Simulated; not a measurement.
**Charge state −1 of V_O in In2O3 (R-3c)**

One charge state (−1) of a vacancy in In2O3 (R-3c), run in a cell of 80 host atoms with 1 O taken out.

Main program and level: unnamed code; plane-wave PAW DFT, r2SCAN and PBEsol; relaxation and single points of a defect supercell at fixed charge in a uniform background.

**1. Set-up**

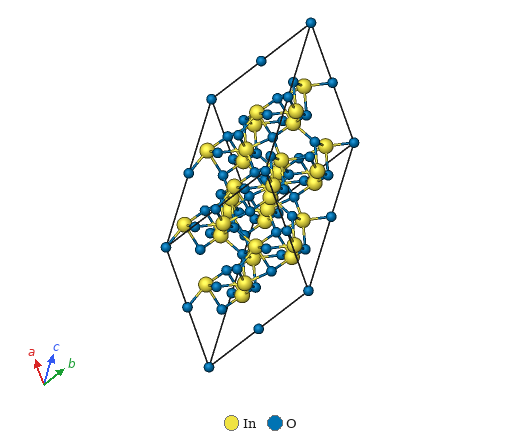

The starting structure, seen from a free direction (indium yellow, oxygen blue). Bonds to atoms that aren't drawn are left out. Some periodic images of atoms are drawn too.

The cell holds 79 atoms: 32 In and 47 O. Its edges and angles: a = 11.607 Å, b = 11.607 Å, c = 11.607 Å, α = 56.7°, β = 56.7°, γ = 56.7°. It derives from In2O3 (space group R-3c). Nearest the centre at fractional (0.523, 0.375, 0.727): In73 at 2.13 Å, In53 at 2.13 Å, In12 at 2.26 Å, In11 at 2.26 Å, O6 at 2.83 Å, O37 at 2.83 Å, O38 at 2.95 Å, O18 at 2.95 Å. The cell carries charge −1.

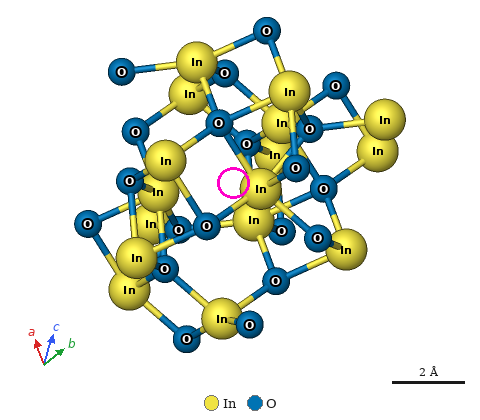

The atoms within 5 Å of the centre. A ring marks the centre wherever it is empty.

As a file:

```xyz
79
Lattice="5.5087 3.1804 9.7090 -5.5087 3.1804 9.7090 0.0000 -6.3609 9.7090" Properties=species:S:1:pos:R:3 pbc="T T T"
In    0.0000    0.0000    9.3634
In    0.0000    0.0000   12.4819
In    0.0000    0.0000    5.2001
In    0.0000    0.0000    2.0816
O    -1.9374   -0.1753    6.0681
O     0.8169    1.7655    6.0681
O     1.1205   -1.5902    6.0681
O     1.9374    0.1753    8.4954
O    -1.1205    1.5902    8.4954
O    -0.8169   -1.7655    8.4954
In    0.0000   -3.1804   14.2179
In    0.0000   -3.1804   17.3364
In    0.0000   -3.1804   10.0546
In    0.0000   -3.1804    6.9361
O    -1.9374   -3.3557   10.9226
O     0.8169   -1.4149   10.9226
O     1.1205   -4.7707   10.9226
O     1.9374   -3.0052   13.3499
O    -1.1205   -1.5902   13.3499
O    -0.8169   -4.9460   13.3499
In   -2.7543    1.5902   14.2179
In   -2.7543    1.5902   17.3364
In   -2.7543    1.5902   10.0546
In   -2.7543    1.5902    6.9361
O    -4.6918    1.4149   10.9226
O    -1.9374    3.3557   10.9226
O    -1.6338    0.0000   10.9226
O    -0.8169    1.7655   13.3499
O    -3.8749    3.1804   13.3499
O    -3.5713   -0.1753   13.3499
In   -2.7543   -1.5902   19.0724
In   -2.7543   -1.5902   22.1909
In   -2.7543   -1.5902   14.9091
In   -2.7543   -1.5902   11.7906
O    -4.6918   -1.7655   15.7771
O    -1.9374    0.1753   15.7771
O    -1.6338   -3.1804   15.7771
O    -0.8169   -1.4149   18.2044
O    -3.8749    0.0000   18.2044
O    -3.5713   -3.3557   18.2044
In    2.7543    1.5902   14.2179
In    2.7543    1.5902   17.3364
In    2.7543    1.5902   10.0546
In    2.7543    1.5902    6.9361
O     0.8169    1.4149   10.9226
O     3.5713    3.3557   10.9226
O     3.8749    0.0000   10.9226
O     4.6918    1.7655   13.3499
O     1.6338    3.1804   13.3499
O     1.9374   -0.1753   13.3499
In    2.7543   -1.5902   19.0724
In    2.7543   -1.5902   22.1909
In    2.7543   -1.5902   14.9091
In    2.7543   -1.5902   11.7906
O     3.5713    0.1753   15.7771
O     3.8749   -3.1804   15.7771
O     4.6918   -1.4149   18.2044
O     1.6338    0.0000   18.2044
O     1.9374   -3.3557   18.2044
In    0.0000    3.1804   19.0724
In    0.0000    3.1804   22.1909
In    0.0000    3.1804   14.9091
In    0.0000    3.1804   11.7906
O    -1.9374    3.0052   15.7771
O     0.8169    4.9460   15.7771
O     1.1205    1.5902   15.7771
O     1.9374    3.3557   18.2044
O    -1.1205    4.7707   18.2044
O    -0.8169    1.4149   18.2044
In    0.0000    0.0000   23.9269
In    0.0000    0.0000   27.0454
In    0.0000    0.0000   19.7636
In    0.0000    0.0000   16.6451
O    -1.9374   -0.1753   20.6316
O     0.8169    1.7655   20.6316
O     1.1205   -1.5902   20.6316
O     1.9374    0.1753   23.0589
O    -1.1205    1.5902   23.0589
O    -0.8169   -1.7655   23.0589
```

Screening for the image-charge correction: ε∞ = (5.22, 5.22, 4.98), ε0 = (12.14, 12.14, 15.15), computed on the host (DFPT, PBEsol, on the r2SCAN cell), and a cell off the functional's own equilibrium shifts the ionic part.

The cell's shortest repeat is 11.0 Å.

The total moment is held at 1 μB.

**2. Relaxing the atoms, r2SCAN**

Each atom starts 0.05 Å or so off its site in a random direction: a symmetric start keeps its symmetry, and would miss off-centre moves and Jahn–Teller distortions. Forces are taken at one point at (¼, ¼, ¼). The cell holds 1 electron more than the neutral one, with a uniform background that keeps it neutral on the whole. The electron count is odd, so at least one spin is unpaired; this run locks the moment at 1 μB.

Input file qm1_M1.relax/input.yaml:

```yaml
crystal:
  lattice:
    - [2.75434774, 1.59022343, 4.85449674]
    - [-2.75434774, 1.59022343, 4.85449674]
    - [0.0, -3.1804468, 4.85449676]
  atoms:
    - { symbol: In, position: [0.64293421, 0.64293421, 0.64293421] }
    - { symbol: In, position: [0.85706579, 0.85706579, 0.85706579] }
    - { symbol: In, position: [0.35706579, 0.35706579, 0.35706579] }
    - { symbol: In, position: [0.14293421, 0.14293421, 0.14293421] }
    - { symbol: O, position: [0.04658888, 0.75, 0.45341112] }
    - { symbol: O, position: [0.75, 0.45341112, 0.04658888] }
    - { symbol: O, position: [0.45341112, 0.04658888, 0.75] }
    - { symbol: O, position: [0.95341112, 0.25, 0.54658888] }
    - { symbol: O, position: [0.54658888, 0.95341112, 0.25] }
    - { symbol: O, position: [0.25, 0.54658888, 0.95341112] }
  supercell: [2, 2, 2]
  defects: [{ vacancy: 54 }]
total_charge: -1
basis:
  ecutwfc: 500
  xc_grid: 2
hamiltonian:
  xc: r2scan
  pseudopotentials: { kind: paw, paw: { folder: soft_1 } }
kpoints:
  mp_grid: { grid: [1, 1, 1], shift: [0.25, 0.25, 0.25] }
magnetization:
  spin_polarized: true
  initial_magnetization: 1
  spin_locking: { lock_magnetization: hard }
scf:
  occupations: { method: fixed }
  max_iter: 80
output:
  forces: true
  charged_corrections:
    epsilon: [5.22, 5.22, 4.98]
    static_epsilon: [12.14, 12.14, 15.15]
relax:
  f_tol: 0.02
  max_steps: 80
  random_displacement: { amplitude: 0.05, seed: 4423 }
checkpoint:
  write: "../qm1_M1.relax.run"
  compress: false
  write_wavefunctions: true
  write_every: 100000
```

Run with:

```
dft run input.yaml --threads 8 --pin off --max-ram 15073MiB --backend cpu --events-out ev --progress --plain --runs-dir out
```

Numbers of over 12 decimals in the logs are rounded to 6 here.

Log:

```text
[... repeated set-up lines and file paths are left out, and long positions are rounded to six places ...]
Warning: This run holds its total moment fixed (magnetization.spin_locking.lock_magnetization: hard) and mixes its density by anderson or broyden (scf.mixing.algorithm, typed or taken by auto). [...]
Engine: dft, aarch64-unknown-linux-gnu
Pseudopotentials: kind: paw
Pseudopotential: In, paw, valence charge 13, recommended cutoff 500 eV (meta_gga), soft_1/In.paw
Pseudopotential: O, paw, valence charge 6, recommended cutoff 500 eV (meta_gga), soft_1/O.paw
Functional definition: r2SCAN
  parameter k0 = 0.174
  parameter k1 = 0.065
  parameter a1 = 4.9479
  exchange = r2scan_x(k0 = k0, k1 = k1, a1 = a1)
  correlation = r2scan_c
Crystal: 79 atoms, lattice volume = 1020.616 Å³
Basis set: ecut = 500 eV, 25859 PW (Γ), exchange–correlation on 180×180×180 points (8 copies of the dense FFT grid, shifted against one another)
Bands: 429, of which v1, the nominal top of the filled ones, is band 350 counted from 1 (349 counted from 0)
Symmetry: 1 space group operations
k-points: 1
Non-local potential: In, projectors of the file, l = 0: 2, l = 1: 2, l = 2: 2, l = 3: 1
Non-local potential: O, projectors of the file, l = 0: 2, l = 1: 2, l = 2: 1
PAW form: soft (Blöchl's): semilocal exchange-correlation on the pseudo side does not see the compensation charge
PAW frozen core: In, regenerated for the run's functional (the file was generated under x = pbe(κ = 0.804, μ = 0.219515), c = pbe(β = 0.066725))
PAW frozen core: O, regenerated for the run's functional (the file was generated under x = pbe(κ = 0.804, μ = 0.219515), c = pbe(β = 0.066725))
PAW one-centre angular grid: In, 590 points (default); XC on 160 Gauss nodes
PAW one-centre angular grid: O, 302 points (default); XC on 160 Gauss nodes
Initial density: superposition of atomic densities (chi_scale 0.1, normalization cell, long waves kept (reshape's long-wave potential 0.35 eV rms))
Starting moments: Σ|m| = 1 μB on 79 of 79 sites
Initial wavefunctions: pseudopotential atomic-orbital guess
Functional: x = r2scan, c = r2scan; τ floored in thin density (d = 2e-4 eV/Å³)
SCF iter   1: F=—  HF=-206313.826935 eV  |F-HF|=—  |Δ(HF+E_count)|=         —  Δρ=3.53e-2 (↑3.43e-2 ↓3.53e-2)  dr2=3.61e1  dr2_τ=8.77e-1  dr2_m=7.85e-3  M=1.000 μB ∫|m|=1.012 μB  β_m=1.20  ethr=3.10e-3  ⟨swp⟩=5.0  Hψ=2482  notcnv=0  defer=152
preconditioner: auto → Resta (q_TF=auto, 2.561 Å⁻¹)  ε∞=4.0  [insulator: Δε(μ)=0.877 eV  Ē_g=17.715 eV  n_scr=294 (ndim 8)  ℏωp=30.7 eV  f_vac=0.000  ε∞_Penn≈4.0]
spin=Collinear: Resta preconditioning applied to the charge; magnetization (m = ρ↑ − ρ↓) channel mixes plain (no charge-response kernel on spin).
SCF iter   2: F=—  HF=-206312.078899 eV  |F-HF|=—  |Δ(HF+E_count)|=    1.75e0  Δρ=2.47e-2 (↑2.47e-2 ↓2.46e-2)  dr2=1.76e1  dr2_τ=1.09e-1  dr2_m=3.35e-4  M=1.000 μB ∫|m|=1.067 μB  β_m=1.20  ethr=3.10e-3  ⟨swp⟩=2.0  Hψ=942  notcnv=0  defer=153  κ⁻¹=1.0e0(r=1)
SCF iter   3: F=—  HF=-206310.487126 eV  |F-HF|=—  |Δ(HF+E_count)|=    1.59e0  Δρ=8.55e-3 (↑8.43e-3 ↓8.55e-3)  dr2=1.83e0  dr2_τ=2.61e-2  dr2_m=5.40e-4  M=1.000 μB ∫|m|=1.110 μB  β_m=1.20  ethr=2.52e-3  ⟨swp⟩=2.0  Hψ=1312  notcnv=0  defer=153  κ⁻¹=8.1e-2(r=2)
SCF iter   4: F=—  HF=-206310.363260 eV  |F-HF|=—  |Δ(HF+E_count)|=   1.24e-1  Δρ=4.05e-3 (↑4.02e-3 ↓4.05e-3)  dr2=3.46e-1  dr2_τ=8.04e-3  dr2_m=1.10e-4  M=1.000 μB ∫|m|=1.106 μB  β_m=1.20  ethr=2.61e-4  ⟨swp⟩=2.5  Hψ=1589  notcnv=0  defer=155  κ⁻¹=6.0e-3(r=3)
SCF iter   5: F=—  HF=-206310.463511 eV  |F-HF|=—  |Δ(HF+E_count)|=   1.00e-1  Δρ=1.10e-3 (↑1.10e-3 ↓1.00e-3)  dr2=3.88e-2  dr2_τ=4.19e-4  dr2_m=1.93e-4  M=1.000 μB ∫|m|=1.096 μB  β_m=1.20  ethr=4.95e-5  ⟨swp⟩=2.5  Hψ=1158  notcnv=0  defer=155  κ⁻¹=3.7e-4(r=4)
SCF iter   6: F=—  HF=-206310.476769 eV  |F-HF|=—  |Δ(HF+E_count)|=   1.33e-2  Δρ=6.84e-4 (↑5.97e-4 ↓6.84e-4)  dr2=9.86e-3  dr2_τ=1.28e-4  dr2_m=1.35e-4  M=1.000 μB ∫|m|=1.099 μB  β_m=1.20  ethr=5.56e-6  ⟨swp⟩=2.0  Hψ=996  notcnv=0  defer=155  κ⁻¹=2.5e-4(r=5)
SCF iter   7: F=—  HF=-206310.479778 eV  |F-HF|=—  |Δ(HF+E_count)|=   3.01e-3  Δρ=2.78e-4 (↑2.78e-4 ↓2.67e-4)  dr2=2.16e-3  dr2_τ=2.99e-5  dr2_m=1.12e-5  M=1.000 μB ∫|m|=1.097 μB  β_m=1.20  ethr=1.41e-6  ⟨swp⟩=2.5  Hψ=1155  notcnv=0  defer=155  κ⁻¹=5.7e-5(r=6)
SCF iter   8: F=—  HF=-206310.479503 eV  |F-HF|=—  |Δ(HF+E_count)|=   2.75e-4  Δρ=1.05e-4 (↑1.05e-4 ↓1.03e-4)  dr2=4.11e-4  dr2_τ=6.96e-6  dr2_m=2.23e-6  M=1.000 μB ∫|m|=1.096 μB  β_m=1.20  ethr=3.08e-7  ⟨swp⟩=2.0  Hψ=993  notcnv=0  defer=155  κ⁻¹=1.4e-5(r=7)
SCF iter   9: F=—  HF=-206310.479739 eV  |F-HF|=—  |Δ(HF+E_count)|=   2.35e-4  Δρ=4.56e-5 (↑4.50e-5 ↓4.56e-5)  dr2=5.55e-5  dr2_τ=1.31e-6  dr2_m=1.58e-7  M=1.000 μB ∫|m|=1.096 μB  β_m=1.20  ethr=5.88e-8  ⟨swp⟩=2.0  Hψ=1312  notcnv=0  defer=155  κ⁻¹=2.1e-6(r=8)
SCF iter  10: F=—  HF=-206310.479760 eV  |F-HF|=—  |Δ(HF+E_count)|=   2.13e-5  Δρ=2.28e-5 (↑2.28e-5 ↓2.28e-5)  dr2=1.15e-5  dr2_τ=3.20e-7  dr2_m=5.89e-8  M=1.000 μB ∫|m|=1.096 μB  β_m=1.20  ethr=7.94e-9  ⟨swp⟩=2.0  Hψ=1319  notcnv=0  defer=155  κ⁻¹=5.2e-7(r=8)
SCF iter  11: F=-206310.479750 eV  HF=-206310.479751 eV  |F-HF|=6.57e-7  |Δ(HF+E_count)|=   9.14e-6  Δρ=1.15e-5 (↑1.15e-5 ↓1.14e-5)  dr2=3.57e-6  dr2_τ=6.95e-8  dr2_m=1.42e-8  M=1.000 μB ∫|m|=1.096 μB  ethr=1.43e-9  ⟨swp⟩=3.0  Hψ=2170  notcnv=0
SCF 1 converged in 11 iterations: F = -206310.479750 eV  dr2 = 3.57e-6
  greatest PAW one-centre occupation: 0.990 electrons in one spin orbital (limit 2), on the In atom at site 3 (counted from 0), in its partial waves of l = 2
relax step   1: F+E_penalty+E_count = -206310.47975011 eV  Δ(F+E_penalty+E_count) = +0.000e0 eV  max|allowed force component| = 1.369e0 eV/Å  Δτ_max = 0.0000 Å  (11 SCF iters, dr2 threshold 1.00e-5 eV, accepted)
[... the SCF cycles and remarks between the steps are left out from here to the last step ...]
relax step   2: F+E_penalty+E_count = -206311.76781983 eV  Δ(F+E_penalty+E_count) = -1.288e0 eV  max|allowed force component| = 6.160e-1 eV/Å  Δτ_max = 0.1328 Å  (9 SCF iters, dr2 threshold 1.00e-4 eV, accepted)
relax step   3: F+E_penalty+E_count = -206312.13798694 eV  Δ(F+E_penalty+E_count) = -3.702e-1 eV  max|allowed force component| = 1.057e-1 eV/Å  Δτ_max = 0.0871 Å  (8 SCF iters, dr2 threshold 2.37e-5 eV, accepted)
relax step   4: F+E_penalty+E_count = -206312.14521937 eV  Δ(F+E_penalty+E_count) = -7.232e-3 eV  max|allowed force component| = 5.673e-2 eV/Å  Δτ_max = 0.0436 Å  (9 SCF iters, dr2 threshold 6.98e-7 eV, accepted)
[...]
SCF iter   4: F=—  HF=-206312.145857 eV  |F-HF|=—  |Δ(HF+E_count)|=   8.33e-5  Δρ=4.64e-5 (↑4.58e-5 ↓4.64e-5)  dr2=5.98e-5  dr2_τ=1.03e-6  dr2_m=1.54e-7  M=1.000 μB ∫|m|=1.104 μB  β_m=1.20  ethr=7.55e-8  ⟨swp⟩=2.0  Hψ=1315  notcnv=0  defer=149  κ⁻¹=1.3e-3(r=3)
SCF iter   5: F=—  HF=-206312.147423 eV  |F-HF|=—  |Δ(HF+E_count)|=   1.57e-3  Δρ=2.68e-5 (↑2.65e-5 ↓2.68e-5)  dr2=2.57e-5  dr2_τ=2.71e-7  dr2_m=1.27e-7  M=1.000 μB ∫|m|=1.104 μB  β_m=1.20  ethr=8.56e-9  ⟨swp⟩=2.0  Hψ=1297  notcnv=0  defer=148  κ⁻¹=4.6e-4(r=4)
SCF iter   6: F=—  HF=-206312.147436 eV  |F-HF|=—  |Δ(HF+E_count)|=   1.27e-5  Δρ=7.92e-6 (↑7.92e-6 ↓7.22e-6)  dr2=2.76e-6  dr2_τ=1.74e-8  dr2_m=7.26e-8  M=1.000 μB ∫|m|=1.104 μB  β_m=1.20  ethr=3.68e-9  ⟨swp⟩=2.0  Hψ=1297  notcnv=0  defer=148  κ⁻¹=1.5e-4(r=5)
SCF iter   7: F=—  HF=-206312.147436 eV  |F-HF|=—  |Δ(HF+E_count)|=   4.27e-7  Δρ=4.30e-6 (↑4.19e-6 ↓4.30e-6)  dr2=5.93e-7  dr2_τ=8.01e-9  dr2_m=2.28e-9  M=1.000 μB ∫|m|=1.104 μB  β_m=1.20  ethr=3.95e-10  ⟨swp⟩=2.0  Hψ=1306  notcnv=0  defer=148  κ⁻¹=2.6e-5(r=6)
SCF iter   8: F=—  HF=-206312.147437 eV  |F-HF|=—  |Δ(HF+E_count)|=   1.02e-6  Δρ=2.54e-6 (↑2.54e-6 ↓2.54e-6)  dr2=1.25e-7  dr2_τ=3.13e-9  dr2_m=5.17e-10  M=1.000 μB ∫|m|=1.104 μB  β_m=1.20  ethr=8.49e-11  ⟨swp⟩=2.0  Hψ=1312  notcnv=0  defer=148  κ⁻¹=6.3e-6(r=7)
SCF iter   9: F=-206312.147437 eV  HF=-206312.147437 eV  |F-HF|=5.16e-8  |Δ(HF+E_count)|=   4.60e-7  Δρ=1.12e-6 (↑1.10e-6 ↓1.12e-6)  dr2=3.07e-8  dr2_τ=4.77e-10  dr2_m=1.00e-10  M=1.000 μB ∫|m|=1.104 μB  ethr=1.43e-11  ⟨swp⟩=4.0  Hψ=2183  notcnv=0
SCF 5 converged in 9 iterations: F = -206312.147437 eV  dr2 = 3.07e-8
relax step   5: F+E_penalty+E_count = -206312.14743713 eV  Δ(F+E_penalty+E_count) = -2.218e-3 eV  max|allowed force component| = 8.026e-3 eV/Å  Δτ_max = 0.0174 Å  (9 SCF iters, accepted)
NSCF: frozen V_eff on 1 k-points
the band table was solved once a step of the walk had ended and its energy, with any forces and stress, was formed, with the checks that follow a solve (3342 applications of the Hamiltonian). They found nothing against the state; [...]
iter 1 solved again at ethr=4.46e-12 eV; its pass at ethr=3.10e-3 eV (dr2=3.12e-8 eV) is discarded
SCF iter   1: F=—  HF=-206312.147437 eV  |F-HF|=—  |Δ(HF+E_count)|=         —  Δρ=1.12e-6 (↑1.10e-6 ↓1.12e-6)  dr2=3.07e-8  dr2_τ=4.76e-10  dr2_m=9.98e-11  M=1.000 μB ∫|m|=1.104 μB  β_m=1.20  ethr=4.46e-12  ⟨swp⟩=2.0  Hψ=3081  notcnv=0
SCF iter   2: F=-206312.147437 eV  HF=-206312.147437 eV  |F-HF|=2.72e-8  |Δ(HF+E_count)|=   2.75e-8  Δρ=8.51e-7 (↑8.50e-7 ↓8.51e-7)  dr2=1.97e-8  dr2_τ=2.57e-10  dr2_m=4.39e-12  M=1.000 μB ∫|m|=1.104 μB  ethr=4.40e-12  ⟨swp⟩=2.5  Hψ=1566  notcnv=0
SCF 6 converged in 2 iterations: F = -206312.147437 eV  dr2 = 1.97e-8
NSCF: frozen V_eff on 1 k-points
the band table was solved once a step of the walk had ended and its energy, with any forces and stress, was formed, with the checks that follow a solve (2353 applications of the Hamiltonian). They found nothing against the state; [...]
SCF converged after 2 iterations
Stability not checked: this state was not tested for a lower state beside it, because the mixer in use, unlike msr1, does not test its closes by its own steps (another_mixer; see scf.mixing.algorithm and scf.lower_state_search)
Magnetization: 1.0000 μB (350.0000 up, 349.0000 down)
Absolute magnetization: 1.0912 μB (∫|ρ↑−ρ↓|, with the PAW one-centre terms)
Spin contamination: 0.0020 ħ² per cell (⟨S²⟩ above its minimum at these occupations)
Per-site moments (μB) at R_I (Å): [(0.00379461, 0.874916), (0.00332042, 0.875591), (0.00144744, 0.875957), [... 76 left out ...]
Free energy (F): -206312.147437 eV
Harris-Foulkes:  -206312.147437 eV  (|F-HF|=2.72e-8)
Internal energy: -206312.147437 eV  (E = F + TS)
E sigma→0 (E₀):  -206312.147437 eV
Fermi energy:    11.132302 (↑ 11.132302, ↓ 9.869863) eV
--- Per-component energies (eV) ---
  E_band       = -262.594444
  E_kinetic    = 15048.194596
  E_local      = -45218.228640  (includes V_loc(G=0)·N_el)
  E_nonlocal   = 13007.079400
  E_hartree    = 17841.670060
  E_xc         = -7508.417583
  E_vxc        = -7768.974488  (∫ρ·V_xc dr)
  E_paw        = -143440.399841  (= ΣΔE_a)
  E_vpaw       = -11515.193088  (= ΣTr[D̂ρ^β])
  E_aug_tail   = 0.009281  (compensation charges beyond the density's cutoff)
  E_vtau       = 501.176161  (kinetic-family band-sum trace: ∫τ·v_τ [+ j·A + Jᵃ·Aᵃ] dr)
  E_ewald      = -56071.451064
  E_core_change = 29.396354  (= ΣΔE_core)
  E_smearing   = -0.000000  (= −TS)
  E_closure    = -0.000000  (closes the sum)
  E_deformation_potential = -17.585188  (in the stress; not in F)
  Σ components = -206312.147437   (vs F -206312.147437, Δ=0.00e0)
--- Forces (eV/Å), atoms counted from 1 ---
  atom   1  In    -0.00049005     0.00170362     0.00077857
  atom   2  In    -0.00339993    -0.00309797    -0.00029819
  [... 3 atoms left out ...]
  atom   6  O      0.00252565    -0.00139847     0.00001097
  [... 4 atoms left out ...]
  atom  11  In     0.00075953     0.00177642     0.00402780
  atom  12  In    -0.00022865     0.00347146    -0.00376284
  [... 5 atoms left out ...]
  atom  18  O      0.00477757     0.00216022    -0.00261172
  [... 18 atoms left out ...]
  atom  37  O     -0.00352868    -0.00042640     0.00147747
  atom  38  O     -0.00379428     0.00346830     0.00579195
  [... 11 atoms left out ...]
  atom  50  O      0.00136018     0.00079512    -0.00213162
  [... 2 atoms left out ...]
  atom  53  In    -0.00500657     0.00501085     0.00031387
  [... 4 atoms left out ...]
  atom  58  O      0.00056572     0.00010470     0.00314334
  [... 14 atoms left out ...]
  atom  73  In     0.00802874    -0.00690679    -0.00342955
  [... 6 atoms left out ...]
  max |Σ_I F_I| component: 7.26e-4 eV/Å
--- Charged-cell corrections in eV (Makov–Payne, q = -1.000 e, ε = [12.140, 12.140, 15.150]) ---
  F (periodic)     = -206312.147437  (uncorrected; the corrections below are reported, never added to it)
  E_corr1          = +0.158000  (monopole, q²α_M/2ε̄L, of the cell on which ε is isotropic)
  F Makov-Payne    = -206311.989438  (F + E_corr1; no measured alignment; for a localised charge, not one spread in a band: unchecked)
  no potential alignment in this run, which stands beside a crystal: run the host's input off dft write-host-input, and read the two finished runs by dft place-levels (neither reads a slab, a wire or a sheet, whose cell leaves a vacuum)
--- Band table (eV) ---
  k-point 0 ↑: bands = ["-10.0203", "-9.7540", "-9.6654", "-9.6622", [... 421 left out ...] "19.5396", "19.6790", "19.7164", "19.7826"]
  k-point 0 ↓: bands = ["-10.0054", "-9.7400", "-9.6506", "-9.6449", [... 421 left out ...] "19.5696", "19.7020", "19.7432", "19.8080"]
--- Relaxed structure (5 steps of the walk, 5 accepted, 0 SCFs on fresh bases) ---
  F+E_penalty+E_count = -206312.14743713 eV   max|allowed force component| = 8.026e-3 eV/Å
  atoms:
    - { symbol: In, position: [0.321068, 0.319103, 0.324561] }
    - { symbol: In, position: [0.427788, 0.429459, 0.427278] }
    [... 3 atoms left out ...]
    - { symbol: O, position: [0.377501, 0.230332, 0.015794] }
    [... 4 atoms left out ...]
    - { symbol: In, position: [0.311790, 0.319568, 0.825639] }
    - { symbol: In, position: [0.423936, 0.430379, 0.937796] }
    [... 5 atoms left out ...]
    - { symbol: O, position: [0.474252, 0.128681, 0.773871] }
    [... 18 atoms left out ...]
    - { symbol: O, position: [0.233818, 0.519617, 0.872042] }
    - { symbol: O, position: [0.475750, 0.621257, 0.775284] }
    [... 11 atoms left out ...]
    - { symbol: O, position: [0.623884, 0.275643, 0.474894] }
    [... 2 atoms left out ...]
    - { symbol: In, position: [0.670462, 0.194726, 0.678057] }
    [... 4 atoms left out ...]
    - { symbol: O, position: [0.774706, 0.474411, 0.625642] }
    [... 14 atoms left out ...]
    - { symbol: In, position: [0.571580, 0.555566, 0.578951] }
    [... 6 atoms left out ...]
```

Elapsed: 4.3 min, on 8 threads of Arm Neoverse V2, shared host; peak memory 6.7 GiB; 33 min of CPU time.

[end of part 1 of 2]

[Logs are printed without paths, hosts, clocks, repeated set-up lines and the standing remarks that a program may print on its own settings, such as how far it seeks lower states.]

[Hosts, paths, dates, database ids (printed as entryN), source tags and the programs' standing remarks are cut or masked in the printed files.]

[A defect's name tells the site on which it was built; relaxed atoms can leave that site.]

[For some hosts the program warned that the k-mesh of the response run may be too coarse for force constants and the static dielectric constant; such warnings are not shown here.]
